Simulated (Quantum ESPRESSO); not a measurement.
# AlBiO3 (R3c): the Al L₃ absorption edge, part 4 of 4

What does one-electron theory with a core hole give for the Al L₃ edge of AlBiO3 (R3c)?

Quantum ESPRESSO 7.5; X-ray absorption near-edge structure, plane-wave PAW PBEsol, one-electron final states by a Lanczos continued fraction.

So far. Step 8 (Spectrum with FCH, Al atom 3): The hole costs E(hole) − E(ground) = 61.30 eV, and the lowest empty level of the hole cell lies at 14.16 eV, which puts the zero at 75.46 eV. Two terms are added: -0.76 eV, since the hole is spin-paired here and a spin-polarised one costs that much less in the free atom (computed apart); −0.15 eV, a third of the tabulated L₂–L₃ splitting, since the scalar-relativistic hole is their mean. The photon energy is then 74.55 eV. The tabulated edge of the element is 72.5 eV.

## 13. Cell with XCH, Al atom 3

Level of this step: plane-wave PAW DFT, PBEsol, scalar-relativistic, self-consistent field (Quantum ESPRESSO).

The holes are 5.4 Å apart. The excited electron is kept in the cell, where it fills the lowest empty states and screens the hole.

Changed against the first core-hole run: core hole to XCH.

Input file scf.in:

```
&control
   calculation='scf', prefix='x', pseudo_dir='../pp', outdir='tmp', tprnfor=.true.
/
&system
   ibrav=0, nat=10, ntyp=4, nbnd=45
   ecutwfc=47, ecutrho=510
   occupations='smearing', smearing='gaussian', degauss=0.003
/
&electrons
   conv_thr=1.0e-07, electron_maxstep=120
   mixing_beta=0.5
/
ATOMIC_SPECIES
Bi 1.0 Bi.pbesol-dn-kjpaw.UPF
Al0 1.0 Al.pbesol-n-kjpaw-2pch.UPF
Al 1.0 Al.pbesol-n-kjpaw.UPF
O 1.0 O.pbesol-n-kjpaw.UPF
CELL_PARAMETERS angstrom
  -5.37545787 0.00000000 0.00000000
  2.68772894 -4.65528307 0.00000000
  2.68772894 1.55176102 4.46445000
ATOMIC_POSITIONS crystal
Bi   0.00000000 0.50000000 0.50000000
Bi   0.00000000 0.00000000 0.00000000
Al0  0.55560000 0.27780000 0.83340000
Al   0.55560000 0.77780000 0.33340000
O    0.56110000 0.00930000 0.62570000
O    0.07390000 0.06460000 0.62570000
O    0.61640000 0.55180000 0.62570000
O    0.61640000 0.56460000 0.12570000
O    0.56110000 0.05180000 0.12570000
O    0.07390000 0.50930000 0.12570000
K_POINTS automatic
5 5 5 0 0 0
```

Command:

```sh
> OMP_NUM_THREADS=1 mpirun --oversubscribe --bind-to none -np 4 pw.x -nk 4 -in scf.in > scf.out
```

The program printed:

```text
     [... banner and references ...]
[banner, memory and clock lines left out]
using ibrav=0 with symmetry is DISCOURAGED, use correct ibrav instead

     G-vector sticks info

     bravais-lattice index     =            0
     lattice parameter (alat)  =      10.1581  a.u.
     unit-cell volume          =     753.9215 (a.u.)^3
     number of atoms/cell      =           10
     number of atomic types    =            4
     number of electrons       =        73.00
     number of Kohn-Sham states=           45
     kinetic-energy cutoff     =      47.0000  Ry
     charge density cutoff     =     510.0000  Ry
     scf convergence threshold =      1.0E-07
     mixing beta               =       0.5000
     number of iterations used =            8  plain     mixing
     Exchange-correlation= SLA  PW   PSX  PSC
                           (   1   4  10   8   0   0   0)

     celldm(1)=  10.158143  celldm(2)=   0.000000  celldm(3)=   0.000000
     celldm(4)=   0.000000  celldm(5)=   0.000000  celldm(6)=   0.000000

     crystal axes: (cart. coord. in units of alat)
               a(1) = (  -1.000000   0.000000   0.000000 )
               a(2) = (   0.500000  -0.866025   0.000000 )
               a(3) = (   0.500000   0.288675   0.830525 )

     reciprocal axes: (cart. coord. in units 2 pi/alat)
               b(1) = ( -1.000000 -0.577350  0.802706 )
               b(2) = (  0.000000 -1.154701  0.401353 )
               b(3) = (  0.000000  0.000000  1.204058 )

     PseudoPot. #1 for Bi:     Pseudo is Projector augmented-wave + core cor, Zval = 15.0

     PseudoPot. #2 for Al:     Pseudo is Projector augmented-wave + core cor, Zval =  4.0

[...]
iteration # 14     ecut=    47.00 Ry     beta= 0.50
     Davidson diagonalization with overlap
     ethr =  2.07E-10,  avg # of iterations =  4.0

     End of self-consistent calculation

          k = 0.0000 0.0000 0.0000 (  4093 PWs)   bands (ev):

   -10.5268 -10.5268 -10.4334 -10.4183 -10.4183 -10.2988 -10.2972 -10.2972
   -10.2314 -10.2314  -8.7844  -6.5624  -6.2441  -6.2441  -5.6685  -5.6685
     1.5733   1.8675   2.7407   4.6672   4.6672   5.0344   5.1214   5.1214
     6.5193   8.3518   8.3518   8.9095   8.9095   9.0673   9.3706   9.3706
     9.5131  10.2908  10.2908  10.5290  14.8931  16.9521  16.9521  17.3743
    17.5025  17.5025  18.3141  18.9799  18.9804

     [... bands of 22 further k-points ...]

     the Fermi energy is    14.9163 ev

!    total energy              =   -2115.75937311 Ry
     total all-electron energy =    -87965.542306 Ry
     estimated scf accuracy    <       0.00000001 Ry
     smearing contrib. (-TS)   =      -0.00039994 Ry
     internal energy E=F+TS    =   -2115.75897318 Ry

     The total energy is F=E-TS. E is the sum of the following terms:
     one-electron contribution =     -81.00006247 Ry
     hartree contribution      =     102.80244876 Ry
     xc contribution           =    -115.09062606 Ry
     ewald contribution        =    -410.86434699 Ry
     one-center paw contrib.   =   -1611.60638642 Ry

     convergence has been achieved in  14 iterations

     Forces acting on atoms (cartesian axes, Ry/au):

     atom    1 type  1   force =     0.00000000    0.00000000    0.08153857
     atom    2 type  1   force =     0.00000000    0.00000000    0.09537676
     atom    3 type  2   force =     0.00000000   -0.00000000   -0.01161258
[...]
atom    9 type  4   force =    -0.01050740   -0.03572897   -0.05941616
     atom   10 type  4   force =     0.03619589    0.00876481   -0.05941616

     Total force =     0.214868     Total SCF correction =     0.000120

     XML data file, charge density, pseudopotentials, collected wavefunctions
```

The job ended after 64 s (4 MPI ranks of Intel Xeon Platinum 8488C (Sapphire Rapids), shared host; peak memory 0.27 GiB; 4.3 min of CPU time).

Energy with the hole: -1196832.174 eV, cores included.

## 14. Spectrum with XCH, Al atom 3

Changed against the first core-hole run: core hole to XCH.

Input file xspectra.in:

```
&input_xspectra
   calculation='xanes_dipole', edge='L3'
   prefix='x', outdir='tmp', xiabs=2, xe0=12.3274
   xonly_plot=.false., x_save_file='xanes.sav'
   xniter=3000, xcheck_conv=20, xerror=0.005
   xcoordcrys=.false., xepsilon(1)=1, xepsilon(2)=0, xepsilon(3)=0
/
&plot
   xnepoint=413, xemin=-10, xemax=45, terminator=.true., cut_occ_states=.true.
   xgamma=0.4
/
&pseudos
   filecore='../Al.wfc'
/
&cut_occ
   cut_desmooth=0.1, cut_stepl=0.05, cut_stepu=0.05, cut_ierror=1e-5
/
6 6 6 0 0 0
```

Command:

```sh
> OMP_NUM_THREADS=1 mpirun --oversubscribe --bind-to none -np 4 xspectra.x -nk 4 -in xspectra.in > xspectra.out
```

The program printed:

```text
     [... banner and references ...]
Reading input_file

     calculation: xanes_dipole

     xepsilon  [cartesian coordinates]:   1.000000   0.000000   0.000000

     xonly_plot: FALSE
        => complete calculation: Lanczos + spectrum plot

     filecore (core-wavefunction file): ../Al.wfc

     main plot parameters:
        cut_occ_states: TRUE
        gamma_mode:  constant
        -> using xgamma [eV]:  0.40
        xemin [eV]: -10.00
        xemax [eV]:  45.00
        xnepoint:  413
        xe0 [eV]:  12.327400 (energy zero read in input file)

[...]
Results of STEP 1 successfully written in x_save_file
     x_save_file name:
     ->  xanes.sav
     x_save_file version:  2

     ... End STEP 1 ...

     ... Begin STEP 2 ...

     The spectrum is calculated using the following parameters:
        xe0 [eV]:   12.3274
        the occupied states are elimintate from the spectrum
        xemin [eV]: -10.00
        xemax [eV]:  45.00
        xnepoint:  413
        constant broadening parameter [eV]:    0.400
        Core level energy [eV]:  -72.50
         (from electron binding energy of neutral atoms in X-ray data booklet)

     Cross-section successfully written in xanes.dat

     ... End STEP 2 ...

                                END JOB XSpectra
```

Wall time 10 min (4 MPI ranks); peak memory 0.23 GiB.

| E (eV) | first run | this run |
| --- | --- | --- |
| -2.0 | 0.03 | 0.03 |
| -1.0 | 0.04 | 0.04 |
| 0.0 | 0.11 | 0.11 |
| 1.0 | 0.31 | 0.32 |
| 2.0 | 0.40 | 0.41 |
| 3.0 | 0.50 | 0.51 |
| 4.0 | 0.24 | 0.25 |
| 5.0 | 0.17 | 0.18 |
| 6.0 | 0.23 | 0.24 |
| 7.0 | 0.43 | 0.46 |
| 8.0 | 0.93 | 0.95 |
| 9.0 | 1.18 | 1.18 |
| 10.0 | 1.28 | 1.27 |
| 11.0 | 1.30 | 1.29 |
| 12.0 | 1.43 | 1.37 |
| 13.0 | 1.19 | 1.17 |
| 14.0 | 1.31 | 1.40 |
| 15.0 | 1.49 | 1.51 |
| 16.0 | 1.41 | 1.39 |
| 17.0 | 1.66 | 1.70 |
| 18.0 | 1.81 | 1.78 |
| 19.0 | 1.72 | 1.72 |
| 20.0 | 1.64 | 1.62 |
| 21.0 | 1.69 | 1.70 |
| 22.0 | 1.80 | 1.82 |
| 23.0 | 1.92 | 1.91 |
| 24.0 | 1.68 | 1.70 |
| 25.0 | 1.43 | 1.43 |
| 26.0 | 1.43 | 1.43 |
| 27.0 | 1.41 | 1.43 |
| 28.0 | 1.36 | 1.37 |
| 29.0 | 1.50 | 1.52 |
| 30.0 | 1.42 | 1.44 |
| 31.0 | 1.27 | 1.27 |
| 32.0 | 1.22 | 1.24 |

The scaled spectrum changes by 2 % r.m.s. The highest intensity below 16 eV goes from 15.5 eV (1.53) to 15.3 eV (1.54).

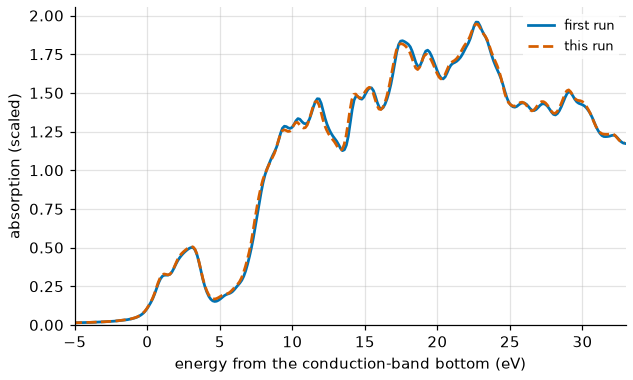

The effect of the change (core hole to XCH).

The photon energy of the zero moves by +0.48 eV.

## 15. The atom with a core hole

The transition-state run needs a data set with half a core electron removed.

Input file Al.pbesol-n-kjpaw-2phch.ld1.in:

```
&input
   title='Al', zed=13., rel=1, iswitch=3, dft='PBESOL',
   config='1s2 2s2 2p5.5 3s2 3p1.5 3d-1'
/
&inputp
   file_pseudopw='Al.pbesol-n-kjpaw-2phch.UPF', author='',
   lpaw=.true.,
   pseudotype=3,
   lloc=-1,
   rcloc=1.9,
   which_augfun='PSQ',
   rmatch_augfun_nc=.true.,
   nlcc=.true.,
   new_core_ps=.true.,
   rcore=1.8,
   tm=.true.,
   zval=3.5,
   lgipaw_reconstruction=.true., use_paw_as_gipaw=.true.
/
6
3S  1  0  2.00  0.00  1.70  1.90  0.0
3S  1  0  0.00  6.00  1.70  1.90  0.0
3P  2  1  1.50  0.00  1.70  2.00  0.0
3P  2  1  0.00  3.50  1.70  2.00  0.0
3D  3  2  0.00  0.10  1.70  1.90  0.0
3D  3  2  0.00  0.30  1.70  1.90  0.0
```

Command:

```sh
> ld1.x < Al.pbesol-n-kjpaw-2phch.ld1.in > Al.pbesol-n-kjpaw-2phch.ld1.out
```

The program printed:

```text
     [... banner and references ...]
PAW data will be used for GIPAW calculation
     --------------------------- All-electron run ----------------------------

     Al
     scalar relativistic calculation

     atomic number is 13.00
     dft =PBESOL   lsd =0 sic =0 latt =0  beta=0.20 tr2=1.0E-14
     Exchange-correlation= PBESOL
                           (   1   4  10   8   0   0   0)
     mesh =1135 r(mesh) = 100.48924 a.u. xmin = -7.00 dx = 0.01250
     1 Ry =  13.60569312 eV, c = 137.03599908

     n l     nl                  e(Ry)          e(Ha)          e(eV)
[...]
2 1     3P   1( 1.50)       -0.24907       -0.24907        0.00000

     eps = 4.1E-16  iter =  3

     Etot =    -481.786347 Ry,    -240.893173 Ha,   -6555.037188 eV
     Etotps =   -38.609069 Ry,     -19.304534 Ha,    -525.303141 eV

     Ekin =       7.538081 Ry,       3.769041 Ha,     102.560823 eV
     Encl =     -15.156867 Ry,      -7.578434 Ha,    -206.219686 eV
     Ehrt =       4.145823 Ry,       2.072912 Ha,      56.406801 eV
     Ecxc =     -35.136106 Ry,     -17.568053 Ha,    -478.051079 eV
     (Ecc =      -0.641344 Ry,      -0.320672 Ha,      -8.725925 eV)

     ---------------------- End of pseudopotential test ----------------------
```

The job ended after 0.87 s (1 MPI rank; peak memory 0.13 GiB).

## 16. Cell with HCH, Al atom 3

The holes are 5.4 Å apart. Half a hole is Slater's transition state, a compromise that weakens the attraction.

Changed against the first core-hole run: core hole from full to half.

Changes to scf.in since step 13:

```diff
@@ -4,5 +4,6 @@
 &system
-   ibrav=0, nat=10, ntyp=4, nbnd=45
+   ibrav=0, nat=10, ntyp=4, nbnd=40
    ecutwfc=47, ecutrho=510
-   occupations='smearing', smearing='gaussian', degauss=0.003
+   occupations='fixed'
+   tot_charge=0.5
 /
@@ -14,3 +15,3 @@
 Bi 1.0 Bi.pbesol-dn-kjpaw.UPF
-Al0 1.0 Al.pbesol-n-kjpaw-2pch.UPF
+Al0 1.0 Al.pbesol-n-kjpaw-2phch.UPF
 Al 1.0 Al.pbesol-n-kjpaw.UPF
```

Command:

```sh
> OMP_NUM_THREADS=1 mpirun --oversubscribe --bind-to none -np 4 pw.x -nk 4 -in scf.in > scf.out
```

The program printed:

```text
     [... banner and references ...]
[banner, memory and clock lines left out]
using ibrav=0 with symmetry is DISCOURAGED, use correct ibrav instead

     G-vector sticks info

     bravais-lattice index     =            0
     lattice parameter (alat)  =      10.1581  a.u.
     unit-cell volume          =     753.9215 (a.u.)^3
     number of atoms/cell      =           10
     number of atomic types    =            4
     number of electrons       =        72.00
     number of Kohn-Sham states=           40
     kinetic-energy cutoff     =      47.0000  Ry
     charge density cutoff     =     510.0000  Ry
     scf convergence threshold =      1.0E-07
     mixing beta               =       0.5000
     number of iterations used =            8  plain     mixing
     Exchange-correlation= SLA  PW   PSX  PSC
                           (   1   4  10   8   0   0   0)

     celldm(1)=  10.158143  celldm(2)=   0.000000  celldm(3)=   0.000000
     celldm(4)=   0.000000  celldm(5)=   0.000000  celldm(6)=   0.000000

     crystal axes: (cart. coord. in units of alat)
               a(1) = (  -1.000000   0.000000   0.000000 )
               a(2) = (   0.500000  -0.866025   0.000000 )
               a(3) = (   0.500000   0.288675   0.830525 )

     reciprocal axes: (cart. coord. in units 2 pi/alat)
               b(1) = ( -1.000000 -0.577350  0.802706 )
               b(2) = (  0.000000 -1.154701  0.401353 )
               b(3) = (  0.000000  0.000000  1.204058 )

     PseudoPot. #1 for Bi:     Pseudo is Projector augmented-wave + core cor, Zval = 15.0

     PseudoPot. #2 for Al:     Pseudo is Projector augmented-wave + core cor, Zval =  3.5

[...]
ethr =  1.12E-08,  avg # of iterations =  2.0

     total energy              =   -2115.67377732 Ry
     estimated scf accuracy    <       0.00000175 Ry

     iteration # 12     ecut=    47.00 Ry     beta= 0.50
     Davidson diagonalization with overlap
     ethr =  2.43E-09,  avg # of iterations =  5.2

     End of self-consistent calculation

          k = 0.0000 0.0000 0.0000 (  4093 PWs)   bands (ev):

   -11.0726 -11.0726 -10.9800 -10.9800 -10.9698 -10.8981 -10.8981 -10.8541
   -10.8260 -10.8260  -8.6308  -6.4588  -6.1249  -6.1249  -5.5944  -5.5944
     1.3680   2.3772   2.6718   4.8816   4.8816   5.1803   5.1921   5.1921
     6.3986   8.6625   8.6625   8.9568   8.9568   9.1938   9.4561   9.4561
     9.5277  10.3087  10.3087  10.5678  16.1814  16.7084  16.7085  17.3817

     [... bands of 22 further k-points ...]

     highest occupied, lowest unoccupied level (ev):    10.5678   13.9357

!    total energy              =   -2115.67377803 Ry
     total all-electron energy =    -87969.047981 Ry
     estimated scf accuracy    <       0.00000002 Ry

     The total energy is the sum of the following terms:
     one-electron contribution =     -84.28019016 Ry
     hartree contribution      =     103.10423975 Ry
     xc contribution           =    -114.42073888 Ry
     ewald contribution        =    -407.54877573 Ry
     one-center paw contrib.   =   -1612.52831302 Ry

     convergence has been achieved in  12 iterations

     Forces acting on atoms (cartesian axes, Ry/au):

     atom    1 type  1   force =     0.00000000    0.00000000    0.02760443
     atom    2 type  1   force =     0.00000000    0.00000000    0.03586408
     atom    3 type  2   force =     0.00000000   -0.00000000    0.00427571
[...]
atom    9 type  4   force =     0.00022842   -0.02658021   -0.02829022
     atom   10 type  4   force =     0.02290493    0.01348793   -0.02829022

     Total force =     0.094185     Total SCF correction =     0.000391

     XML data file, charge density, pseudopotentials, collected wavefunctions
```

Wall time 44 s (4 MPI ranks); peak memory 0.27 GiB; 2.9 min of CPU time.

Energy with the hole: -1196879.871 eV, cores included.

## 17. Spectrum with HCH, Al atom 3

Changed against the first core-hole run: core hole from full to half.

Changes to xspectra.in since step 14:

```diff
@@ -2,3 +2,3 @@
    calculation='xanes_dipole', edge='L3'
-   prefix='x', outdir='tmp', xiabs=2, xe0=12.3274
+   prefix='x', outdir='tmp', xiabs=2, xe0=12.2517
    xonly_plot=.false., x_save_file='xanes.sav'
```

Command:

```sh
> OMP_NUM_THREADS=1 mpirun --oversubscribe --bind-to none -np 4 xspectra.x -nk 4 -in xspectra.in > xspectra.out
```

The program printed:

```text
     [... banner and references ...]
Reading input_file

     calculation: xanes_dipole

     xepsilon  [cartesian coordinates]:   1.000000   0.000000   0.000000

     xonly_plot: FALSE
        => complete calculation: Lanczos + spectrum plot

     filecore (core-wavefunction file): ../Al.wfc

     main plot parameters:
        cut_occ_states: TRUE
        gamma_mode:  constant
        -> using xgamma [eV]:  0.40
        xemin [eV]: -10.00
        xemax [eV]:  45.00
        xnepoint:  413
        xe0 [eV]:  12.251700 (energy zero read in input file)

[...]
|-------------------------------------------------------------
        |   Norm of the initial Lanczos vector: 0.34155151E+00
[...]
!   => CONVERGED at iter    400 with error=  0.00461303
        |-------------------------------------------------------------
     [... 104 further k-points ...]
        ! k-point #    53:  (-0.1667, -0.4811,  1.0703),  0.0093,   1
        |-------------------------------------------------------------
        |   Norm of the initial Lanczos vector: 0.34177138E+00
[...]
|   Estimated error at iter    340:   0.02234627
        |   Estimated error at iter    360:   0.02260906
```

The job ended after 7 min (4 MPI ranks; peak memory 0.05 GiB).

The run was cut off at its time limit.

The time allowed ran out, so this step gives no result.

## 18. What the core hole does

Both curves are counted from their own zero, so only the shift of weight within the empty states shows.

| E (eV) | no hole | FCH |
| --- | --- | --- |
| -2.0 | 0.03 | 0.03 |
| -1.0 | 0.04 | 0.04 |
| 0.0 | 0.08 | 0.11 |
| 1.0 | 0.27 | 0.31 |
| 2.0 | 0.39 | 0.40 |
| 3.0 | 0.54 | 0.50 |
| 4.0 | 0.39 | 0.24 |
| 5.0 | 0.15 | 0.17 |
| 6.0 | 0.15 | 0.23 |
| 7.0 | 0.34 | 0.43 |
| 8.0 | 0.81 | 0.93 |
| 9.0 | 1.33 | 1.18 |
| 10.0 | 1.38 | 1.28 |
| 11.0 | 1.41 | 1.30 |
| 12.0 | 1.36 | 1.43 |
| 13.0 | 1.41 | 1.19 |
| 14.0 | 1.14 | 1.31 |
| 15.0 | 1.12 | 1.49 |
| 16.0 | 1.43 | 1.41 |
| 17.0 | 1.56 | 1.66 |
| 18.0 | 1.80 | 1.81 |
| 19.0 | 1.95 | 1.72 |
| 20.0 | 1.96 | 1.64 |
| 21.0 | 1.91 | 1.69 |
| 22.0 | 1.62 | 1.80 |
| 23.0 | 1.78 | 1.92 |
| 24.0 | 1.93 | 1.68 |
| 25.0 | 1.71 | 1.43 |
| 26.0 | 1.62 | 1.43 |
| 27.0 | 1.46 | 1.41 |
| 28.0 | 1.37 | 1.36 |
| 29.0 | 1.38 | 1.50 |
| 30.0 | 1.56 | 1.42 |
| 31.0 | 1.43 | 1.27 |
| 32.0 | 1.29 | 1.22 |

With each curve scaled to its own mean, the area from −2 to 6 eV with the hole is 1.9 against 1.9, and the centre of weight from −1 to 20 eV moves by -0.0 eV (first and strongest maxima below 20 eV: 3.3 eV (0.56), 15.5 eV (1.48), 18.3 eV (2.02) and 19.1 eV (1.97) without the hole, 3.0 eV (0.50), 15.5 eV (1.53), 17.6 eV (1.84) and 19.3 eV (1.78) with it), a small effect on these measures.

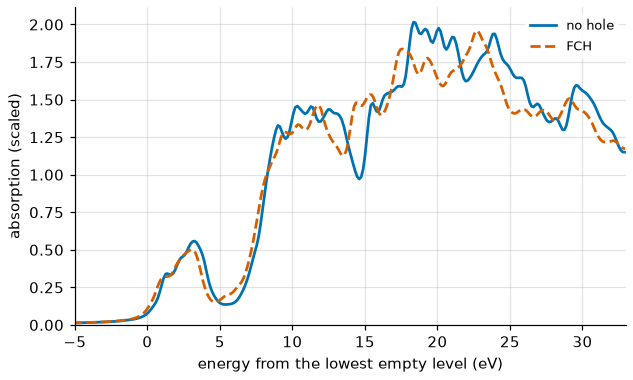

The Al L₃ edge with and without the core hole, each from its own zero; the highest intensity below 16 eV lies at 15.5 eV with the hole.

## 19. Outcome

- absorber and edge: Al L₃, atom 3 of the ground-state input (counted from 1)
- surroundings: 3 O at 1.85 Å and 3 O at 2.00 Å (distorted octahedral, site symmetry 3)
- highest intensity below 16 eV: 15.5 eV above the zero, height 1.53
- photon energy of the zero, with the added terms: 74.6 eV (raw 75.5 eV; uncertain by a few eV)

**Reading.** The Al L₃ edge of atom 3, with 3 O at 1.85 Å and 3 O at 2.00 Å (distorted octahedral, site symmetry 3), has its highest intensity of the first 16 eV at 15.5 eV above the zero, near 90 eV in photon energy (uncertain by a few eV), 1.5 times the mean level of the first 20 eV (Lorentzian half width 0.4 eV). With each curve scaled to its own mean, the area from −2 to 6 eV with the hole is 1.9 against 1.9, and the centre of weight from −1 to 20 eV moves by -0.0 eV (first and strongest maxima below 20 eV: 3.3 eV (0.56), 15.5 eV (1.48), 18.3 eV (2.02) and 19.1 eV (1.97) without the hole, 3.0 eV (0.50), 15.5 eV (1.53), 17.6 eV (1.84) and 19.3 eV (1.78) with it), a small effect on these measures. Changing the core hole to XCH alters the shape by 2 % r.m.s., so the result is insensitive to this choice. At the Al L₃ edge of atom 3 polarisation matters most near 3.2 eV, where the curves differ by 0.4 on this scale. Only the L₃ part is meant: spin–orbit coupling of the core level isn't computed and the L₂ copy isn't added. The holes are only 5.4 Å apart, so the shape is probably not converged with cell size; no larger cell was run here. Lifetime broadening is put in by hand, and intensities beyond about 20 eV depend on it and on the partial waves. The structure is a published determination, not relaxed.

[Banner, clock and machine lines of the logs are left out without a mark of their own.]

[Logs are printed without paths, hosts, clocks, repeated set-up lines and the standing remarks that a program may print on its own settings, such as how far it seeks lower states.]

[Hosts, paths, dates, database ids (printed as entryN), source tags and the programs' standing remarks are cut or masked in the printed files.]

[Lists of maxima count a maximum above −3 eV only where it reaches 4 % of the highest in the window and stands out from its surroundings by 2 % of it (1.5 % where it reaches 55 %); shoulders and weaker maxima are passed over, and of the rest the first, up to two pre-edge ones and the few strongest are named.]
